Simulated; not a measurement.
## Geometry relaxation of AlH4BrO

The run: geometry relaxation of AlH4BrO. Method and program: RKS PBE0-D4/def2-SVP.

The input holds or restrains some coordinates. Figures and captions count atoms from 1; the log counts them from 0 in places.

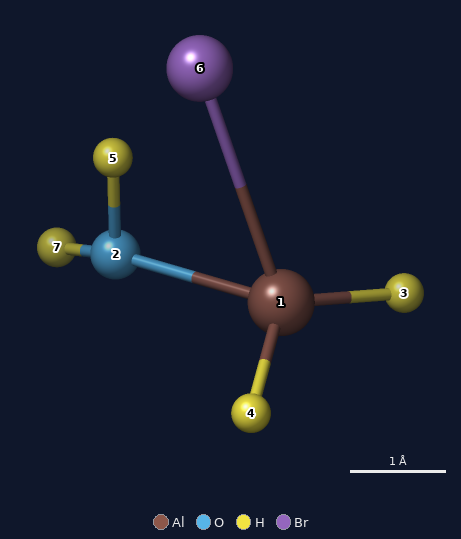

The starting structure (ball-and-stick view, seen at a tilt; atoms are numbered from 1 in the order of the input). Sticks mark near contacts.

### The input
```yaml
crystal:
  periodic: [false, false, false]
  atoms:
    - {symbol: Al, position_ang: [-0.864400, -0.456800, -0.408000]}
    - {symbol: O, position_ang: [1.052500, 0.578800, -0.388900]}
    - {symbol: H, position_ang: [-0.718500, -1.905100, -0.881300]}
    - {symbol: H, position_ang: [-1.973500, 0.478400, -0.891500]}
    - {symbol: H, position_ang: [0.885200, 0.530400, 0.867900]}
    - {symbol: Br, position_ang: [-0.309200, -0.109000, 2.327200]}
    - {symbol: H, position_ang: [1.927900, 0.883300, -0.625300]}
basis:
  gaussian: {orbitals: def2-SVP}
hamiltonian: {xc: pbe0, dispersion: d4}
relax: {f_tol: 0.08, max_steps: 120, escape_saddle: false, constraints: [{distance: [0, 5]}, {distance: [1, 4]}, {distance: [0, 1]}, {distance: [4, 5]}]}
```

Machine: 2 threads of Arm Neoverse V1, 23 GiB of memory available, shared host.

Run as:
```bash
dft run in.yaml --threads 2 --pin off --events-out ev --progress --plain --max-ram 4352MiB
```

### Log
```
Functional definition: PBE0
  name "PBE0"
  cite "Adamo & Barone, J. Chem. Phys. 110, 6158 (1999) doi:10.1063/1.478522"
  cite "Perdew, Burke & Ernzerhof, Phys. Rev. Lett. 77, 3865 (1996) doi:10.1103/PhysRevLett.77.3865"
  parent pbe
  parameter a = 0.25
  parameter kappa = 0.804
  parameter beta = 0.06672455060314922
  exchange = (1 - a)*pbe_x(kappa = kappa, mu = beta*pi^2/3) + a*exact_x
  correlation = pbe_c(beta = beta)
861 factors; integrals over basis functions are off by at most 4.1e-4 eV
mean field evaluation 1: about -78727.1364 eV, gradient 4.2e1 eV
mean field evaluation 2: about -78721.2390 eV, gradient 7.0e1 eV
mean field evaluation 4: about -78730.3648 eV, gradient 2.9e0 eV
mean field evaluation 8: about -78730.3908 eV, gradient 4.0e-2 eV
mean field -78730.39078550 eV, -2893.2884959914 hartree, gradient 6.7e-5 eV, S^2 0.000000; 0 other end points of the search recorded, 0 dependent functions left out
the calculation of the forces begins
reference -78730.39081389 eV, -2893.2884970350 hartree; 30, 30 occupied and 54, 54 virtual orbitals, 861 factors
relax step   1: F+E_penalty+E_count = -78730.48798105 eV  Δ(F+E_penalty+E_count) = +0.000e0 eV  max|allowed force component| = 6.859e-1 eV/Å  Δτ_max = 0.0000 Å  (23 SCF iters, accepted)
  distance Al 0 - Br 5 held at 2.812567 Å   reaction = +1.4172e0 eV/Å
  distance O 1 - H 4 held at 1.268810 Å   reaction = +3.7712e0 eV/Å
  distance Al 0 - O 1 held at 2.178839 Å   reaction = +2.0587e0 eV/Å
  distance H 4 - Br 5 held at 1.991226 Å   reaction = +6.4361e-1 eV/Å
these checks for a lower state are left out or cut short: starts, cluster_reference, orbital_swaps, neighbouring_geometries, increment
861 factors; integrals over basis functions are off by at most 4.5e-4 eV
mean field evaluation 16: about -78730.3766 eV, gradient 6.5e0 eV
mean field -78730.49247106 eV, -2893.2922328671 hartree, gradient 2.5e-5 eV, S^2 0.000000; 0 other end points of the search recorded, 0 dependent functions left out
the calculation of the forces begins
reference -78730.49249934 eV, -2893.2922339061 hartree; 30, 30 occupied and 54, 54 virtual orbitals, 861 factors
relax step   2: F+E_penalty+E_count = -78730.59047901 eV  Δ(F+E_penalty+E_count) = -1.025e-1 eV  max|allowed force component| = 4.360e-1 eV/Å  Δτ_max = 0.1202 Å  (26 SCF iters, accepted)
  distance Al 0 - Br 5 held at 2.812567 Å   reaction = +1.4331e0 eV/Å
  distance O 1 - H 4 held at 1.268810 Å   reaction = +3.6196e0 eV/Å
  distance Al 0 - O 1 held at 2.178839 Å   reaction = +1.4655e0 eV/Å
  distance H 4 - Br 5 held at 1.991226 Å   reaction = +5.4420e-1 eV/Å
these checks for a lower state are left out or cut short: starts, cluster_reference, orbital_swaps, neighbouring_geometries, increment
861 factors; integrals over basis functions are off by at most 4.5e-4 eV
mean field -78730.53610126 eV, -2893.2938362471 hartree, gradient 1.5e-5 eV, S^2 0.000000; 0 other end points of the search recorded, 0 dependent functions left out
the calculation of the forces begins
reference -78730.53612935 eV, -2893.2938372795 hartree; 30, 30 occupied and 54, 54 virtual orbitals, 861 factors
relax step   3: F+E_penalty+E_count = -78730.63389378 eV  Δ(F+E_penalty+E_count) = -4.341e-2 eV  max|allowed force component| = 1.026e0 eV/Å  Δτ_max = 0.1025 Å  (27 SCF iters, accepted)
  distance Al 0 - Br 5 held at 2.812567 Å   reaction = +1.4406e0 eV/Å
  distance O 1 - H 4 held at 1.268810 Å   reaction = +3.3465e0 eV/Å
  distance Al 0 - O 1 held at 2.178839 Å   reaction = +1.2303e0 eV/Å
  distance H 4 - Br 5 held at 1.991226 Å   reaction = +4.5573e-1 eV/Å
these checks for a lower state are left out or cut short: starts, cluster_reference, orbital_swaps, neighbouring_geometries, increment
861 factors; integrals over basis functions are off by at most 4.4e-4 eV
mean field evaluation 32: about -78730.4974 eV, gradient 3.5e-3 eV
mean field -78730.50464246 eV, -2893.2926801578 hartree, gradient 6.3e-6 eV, S^2 0.000000; 0 other end points of the search recorded, 0 dependent functions left out
the calculation of the forces begins
reference -78730.50467045 eV, -2893.2926811861 hartree; 30, 30 occupied and 54, 54 virtual orbitals, 861 factors
relax step   4: F+E_penalty+E_count = -78730.60247968 eV  Δ(F+E_penalty+E_count) = +3.141e-2 eV  max|allowed force component| = 3.045e0 eV/Å  Δτ_max = 0.1950 Å  (32 SCF iters, rejected (line search))
  distance Al 0 - Br 5 held at 2.812567 Å   reaction = +1.5393e0 eV/Å
  distance O 1 - H 4 held at 1.268810 Å   reaction = +2.7703e0 eV/Å
  distance Al 0 - O 1 held at 2.178839 Å   reaction = +6.2377e-1 eV/Å
  distance H 4 - Br 5 held at 1.991226 Å   reaction = +2.6800e-1 eV/Å
these checks for a lower state are left out or cut short: starts, cluster_reference, orbital_swaps, neighbouring_geometries, increment
861 factors; integrals over basis functions are off by at most 4.4e-4 eV
mean field -78730.60448579 eV, -2893.2963493325 hartree, gradient 6.7e-6 eV, S^2 0.000000; 0 other end points of the search recorded, 0 dependent functions left out
the calculation of the forces begins
reference -78730.60451370 eV, -2893.2963503580 hartree; 30, 30 occupied and 54, 54 virtual orbitals, 861 factors
relax step   5: F+E_penalty+E_count = -78730.70240969 eV  Δ(F+E_penalty+E_count) = -6.852e-2 eV  max|allowed force component| = 6.019e-1 eV/Å  Δτ_max = 0.0975 Å  (28 SCF iters, accepted)
  distance Al 0 - Br 5 held at 2.812567 Å   reaction = +1.4229e0 eV/Å
  distance O 1 - H 4 held at 1.268810 Å   reaction = +3.2883e0 eV/Å
  distance Al 0 - O 1 held at 2.178839 Å   reaction = +1.4460e0 eV/Å
  distance H 4 - Br 5 held at 1.991226 Å   reaction = +4.8828e-1 eV/Å
these checks for a lower state are left out or cut short: starts, cluster_reference, orbital_swaps, neighbouring_geometries, increment
861 factors; integrals over basis functions are off by at most 4.3e-4 eV
mean field -78730.64851378 eV, -2893.2979673313 hartree, gradient 8.6e-5 eV, S^2 0.000000; 0 other end points of the search recorded, 0 dependent functions left out
the calculation of the forces begins
reference -78730.64854156 eV, -2893.2979683520 hartree; 30, 30 occupied and 54, 54 virtual orbitals, 861 factors
relax step   6: F+E_penalty+E_count = -78730.74659862 eV  Δ(F+E_penalty+E_count) = -4.419e-2 eV  max|allowed force component| = 4.543e-1 eV/Å  Δτ_max = 0.1000 Å  (23 SCF iters, accepted)
  distance Al 0 - Br 5 held at 2.812567 Å   reaction = +1.4060e0 eV/Å
  distance O 1 - H 4 held at 1.268810 Å   reaction = +3.2957e0 eV/Å
  distance Al 0 - O 1 held at 2.178839 Å   reaction = +1.5063e0 eV/Å
  distance H 4 - Br 5 held at 1.991226 Å   reaction = +5.1119e-1 eV/Å
these checks for a lower state are left out or cut short: starts, cluster_reference, orbital_swaps, neighbouring_geometries, increment
861 factors; integrals over basis functions are off by at most 4.0e-4 eV
mean field -78730.68934569 eV, -2893.2994678761 hartree, gradient 8.4e-6 eV, S^2 0.000000; 0 other end points of the search recorded, 0 dependent functions left out
the calculation of the forces begins
reference -78730.68937326 eV, -2893.2994688894 hartree; 30, 30 occupied and 54, 54 virtual orbitals, 861 factors
relax step   7: F+E_penalty+E_count = -78730.78765732 eV  Δ(F+E_penalty+E_count) = -4.106e-2 eV  max|allowed force component| = 2.351e-1 eV/Å  Δτ_max = 0.1500 Å  (28 SCF iters, accepted)
  distance Al 0 - Br 5 held at 2.812567 Å   reaction = +1.3802e0 eV/Å
  distance O 1 - H 4 held at 1.268810 Å   reaction = +3.2991e0 eV/Å
  distance Al 0 - O 1 held at 2.178839 Å   reaction = +1.5706e0 eV/Å
  distance H 4 - Br 5 held at 1.991226 Å   reaction = +5.5617e-1 eV/Å
these checks for a lower state are left out or cut short: starts, cluster_reference, orbital_swaps, neighbouring_geometries, increment
861 factors; integrals over basis functions are off by at most 3.8e-4 eV
mean field -78730.69778915 eV, -2893.2997781675 hartree, gradient 5.7e-5 eV, S^2 0.000000; 0 other end points of the search recorded, 0 dependent functions left out
the calculation of the forces begins
reference -78730.69781659 eV, -2893.2997791759 hartree; 30, 30 occupied and 54, 54 virtual orbitals, 861 factors
relax step   8: F+E_penalty+E_count = -78730.79627907 eV  Δ(F+E_penalty+E_count) = -8.622e-3 eV  max|allowed force component| = 2.317e-2 eV/Å  Δτ_max = 0.0898 Å  (24 SCF iters, accepted)
  distance Al 0 - Br 5 held at 2.812567 Å   reaction = +1.3607e0 eV/Å
  distance O 1 - H 4 held at 1.268810 Å   reaction = +3.3212e0 eV/Å
  distance Al 0 - O 1 held at 2.178839 Å   reaction = +1.6442e0 eV/Å
  distance H 4 - Br 5 held at 1.991226 Å   reaction = +5.6740e-1 eV/Å
861 factors; integrals over basis functions are off by at most 3.8e-4 eV
mean field evaluation 64: about -78727.5895 eV, gradient 4.1e1 eV
```

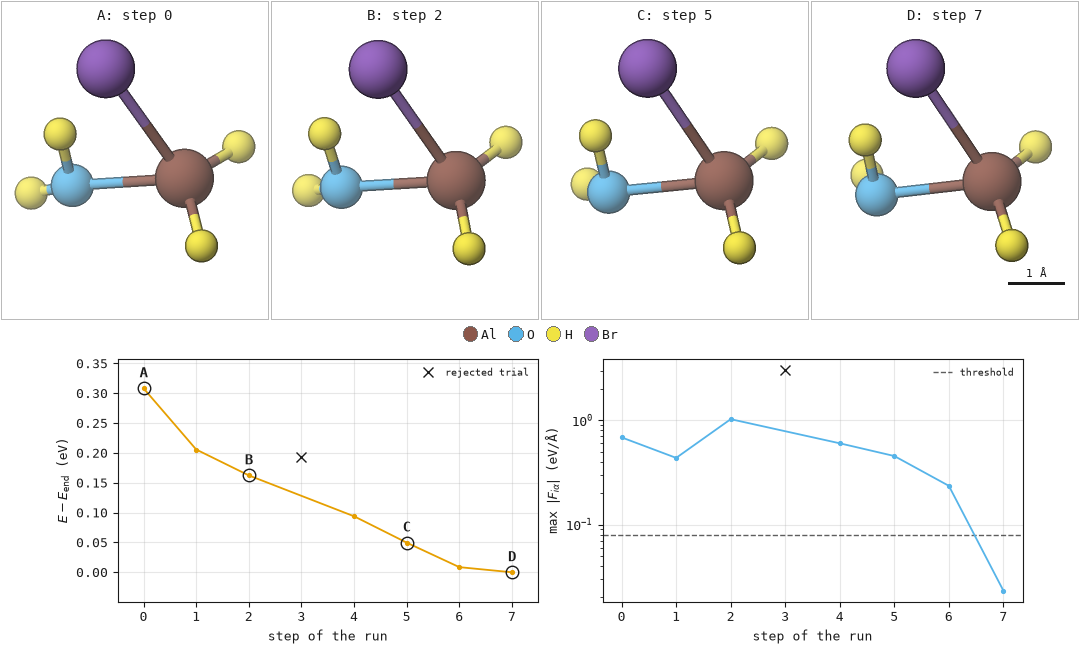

Frames of the restrained relaxation (ball-and-stick view, seen at a tilt) above the curves, on which the letters mark them (the first geometry is step 0 here and step 1 in the log).

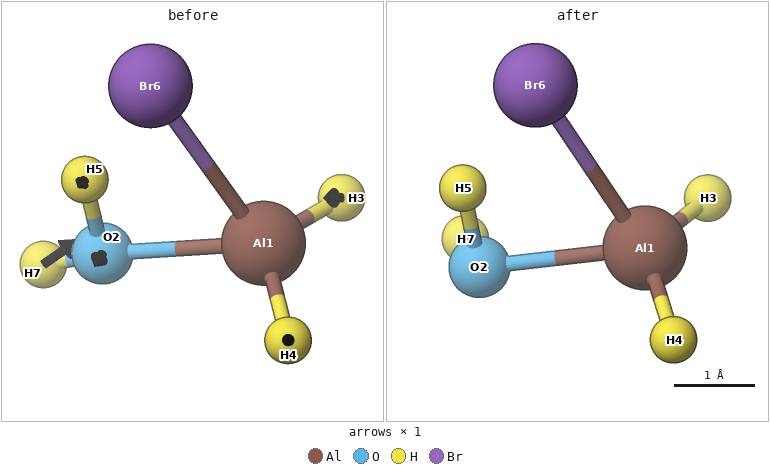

Before (left) and after (right) the restrained relaxation, at one scale (ball-and-stick view, seen at a tilt). The black arrows give the displacements, at true length. The energy falls by 0.308 eV in 7 geometry steps. The largest force component left free by the constraints goes from 0.69 to 0.023 eV/Å. The line search rejected the trial step at point 3 (counted from 0) and went back. H7 moves most after the best rigid fit: 0.58 Å. Largest moves by element: H 0.58 Å, O 0.26 Å, Al 0.08 Å, Br 0.07 Å. Among the contacts that change: Al1–H3 1.531 → 1.576 Å, Al1–H4 1.529 → 1.571 Å, O2–H7 0.957 → 0.968 Å. Among the angles that change: Al1–O2–H7 162.6° → 113.1°, H3–Al1–H4 123.4° → 132.1°, H5–O2–H7 112.2° → 103.6°. (Atoms are counted from 1 in the order of the input.)

```
mean field -78730.69778915 eV, -2893.2997781675 hartree, gradient 5.7e-5 eV, S^2 0.000000; 1 other end points of the search recorded, 0 dependent functions left out
the calculation of the forces begins
reference -78730.69781659 eV, -2893.2997791759 hartree; 30, 30 occupied and 54, 54 virtual orbitals, 861 factors
Total energy: -78730.79630651 eV, -2893.3033986139 hartree
Atom 0 at    -0.839820    -0.394638    -0.449084 Å, force     1.638516     1.038746     1.378290 eV/Å
Atom 1 at     0.964313     0.824985    -0.378634 Å, force    -1.665364    -1.247429     3.232752 eV/Å
Atom 2 at    -0.422865    -1.832916    -0.940814 Å, force     0.004851     0.015571     0.002160 eV/Å
Atom 3 at    -2.055258     0.531061    -0.814279 Å, force     0.004575    -0.006260     0.005305 eV/Å
Atom 4 at     0.851907     0.694891     0.878474 Å, force    -0.031341     0.103451    -2.892790 eV/Å
Atom 5 at    -0.265615    -0.150203     2.293373 Å, force     0.043225     0.119092    -1.731986 eV/Å
Atom 6 at     1.767337     0.326820    -0.588936 Å, force     0.005538    -0.023170     0.006269 eV/Å
Dipole moment:     0.311956    -0.100721    -0.537089 e Å
```

### Trajectory as extended XYZ (Å, eV, eV/Å), 8 frames, from step=1 to step=8
```
7
Properties=species:S:1:pos:R:3:forces:R:3 step=1 energy=-78730.48798
Al   -0.8644   -0.4568   -0.4080    1.9965   1.0183   1.3283
O     1.0525    0.5788   -0.3889   -2.5669  -0.9593   3.9062
H    -0.7185   -1.9051   -0.8813    0.2607  -0.6859  -0.0396
H    -1.9735    0.4784   -0.8915   -0.4215   0.6083  -0.0644
H     0.8852    0.5304    0.8679    0.4260   0.0724  -2.9999
Br   -0.3092   -0.1090    2.3272    0.0662   0.0130  -1.9438
H     1.9279    0.8833   -0.6253    0.2390  -0.0668  -0.1868
7
Properties=species:S:1:pos:R:3:forces:R:3 step=2 energy=-78730.59048
Al   -0.8940   -0.4707   -0.4689    1.9450   1.0097   1.5632
O     1.0049    0.5894   -0.3361   -1.0849  -0.4306   3.5058
H    -0.6443   -1.9729   -0.8537   -0.0046  -0.0077  -0.0572
H    -1.9974    0.5680   -0.8717   -0.0309   0.0047  -0.0689
H     0.9722    0.5827    0.9323   -0.4370  -0.2974  -3.2917
Br   -0.3271   -0.1261    2.2643    0.0484   0.0142  -1.5774
H     1.8857    0.8295   -0.6662   -0.4360  -0.2928  -0.0739
7
Properties=species:S:1:pos:R:3:forces:R:3 step=3 energy=-78730.63389
Al   -0.8877   -0.4588   -0.4533    1.8858   0.9638   1.4045
O     0.9790    0.6595   -0.3413   -0.6725  -0.5444   3.1498
H    -0.6047   -1.9584   -0.8616   -0.0337   0.0972  -0.0084
H    -2.0034    0.5722   -0.8736    0.0351  -0.0796   0.0054
H     0.9299    0.6064    0.9254   -0.2335  -0.1581  -3.1959
Br   -0.3150   -0.1500    2.2830    0.0450   0.0694  -1.6575
H     1.9018    0.7291   -0.6784   -1.0261  -0.3483   0.3020
7
Properties=species:S:1:pos:R:3:forces:R:3 step=4 energy=-78730.60248 accepted=F
Al   -0.8562   -0.4409   -0.4452    1.6165   1.0912   1.3492
O     0.9324    0.7995   -0.3480    1.4611  -1.9403   2.2372
H    -0.5512   -1.9304   -0.8868    0.0407   0.1373   0.0199
H    -2.0054    0.5606   -0.8582    0.0478  -0.1150   0.0391
H     0.8778    0.6493    0.9107   -0.1819   0.1306  -3.0022
Br   -0.2918   -0.1725    2.2971    0.0605   0.0902  -1.7014
H     1.8945    0.5344   -0.6697   -3.0448   0.6060   1.0582
7
Properties=species:S:1:pos:R:3:forces:R:3 step=5 energy=-78730.70241
Al   -0.8636   -0.4480   -0.4547    1.7491   1.0730   1.4483
O     0.9618    0.7362   -0.3406   -1.0519  -0.9871   3.0911
H    -0.5819   -1.9425   -0.8662    0.0404   0.0436  -0.0274
H    -1.9950    0.5633   -0.8684    0.0010  -0.0488  -0.0062
H     0.9157    0.6137    0.9215   -0.2289   0.0536  -3.0702
Br   -0.3098   -0.1588    2.2876    0.0922   0.0767  -1.6883
H     1.8728    0.6360   -0.6791   -0.6019  -0.2109   0.2527
7
Properties=species:S:1:pos:R:3:forces:R:3 step=6 energy=-78730.74660
Al   -0.8593   -0.4327   -0.4497    1.7358   1.0789   1.4203
O     0.9509    0.7760   -0.3521   -1.1520  -1.1660   3.1321
H    -0.5316   -1.9122   -0.8786    0.0234   0.0252  -0.0243
H    -2.0058    0.5605   -0.8608   -0.0187  -0.0431   0.0063
H     0.8951    0.6295    0.9070   -0.2068   0.1364  -3.0090
Br   -0.2954   -0.1630    2.2925    0.0727   0.0888  -1.7044
H     1.8461    0.5419   -0.6582   -0.4543  -0.1201   0.1790
7
Properties=species:S:1:pos:R:3:forces:R:3 step=7 energy=-78730.78766
Al   -0.8433   -0.4068   -0.4499    1.6425   1.0449   1.3956
O     0.9573    0.8176   -0.3716   -1.3989  -1.3488   3.1846
H    -0.4674   -1.8648   -0.9139    0.0295   0.0228  -0.0118
H    -2.0367    0.5407   -0.8301   -0.0044  -0.0084   0.0022
H     0.8639    0.6649    0.8845   -0.1002   0.1830  -2.8996
Br   -0.2777   -0.1570    2.2938    0.0666   0.1086  -1.7353
H     1.8038    0.4054   -0.6127   -0.2351  -0.0022   0.0643
7
Properties=species:S:1:pos:R:3:forces:R:3 step=8 energy=-78730.79628
Al   -0.8398   -0.3946   -0.4491    1.6385   1.0387   1.3783
O     0.9643    0.8250   -0.3786   -1.6654  -1.2474   3.2328
H    -0.4229   -1.8329   -0.9408    0.0049   0.0156   0.0022
H    -2.0553    0.5311   -0.8143    0.0046  -0.0063   0.0053
H     0.8519    0.6949    0.8785   -0.0313   0.1035  -2.8928
Br   -0.2656   -0.1502    2.2934    0.0432   0.1191  -1.7320
H     1.7673    0.3268   -0.5889    0.0055  -0.0232   0.0063
```

### Summary

| quantity | value |
| --- | --- |
| outcome | converged under the restraints of the input |
| total energy | −78730.7963 eV |
| mean-field energy | −78730.6978 eV |
| dispersion energy | −0.0985 eV |
| SCF solution under orbital rotations | stable |
| largest force (length of the vector) at the end, held atoms and coordinates included | 3.845 eV/Å |
| dipole moment | 3.02 D |
| wall time | 16 s (CPU time 29 s) |
| peak memory | 0.17 GiB |
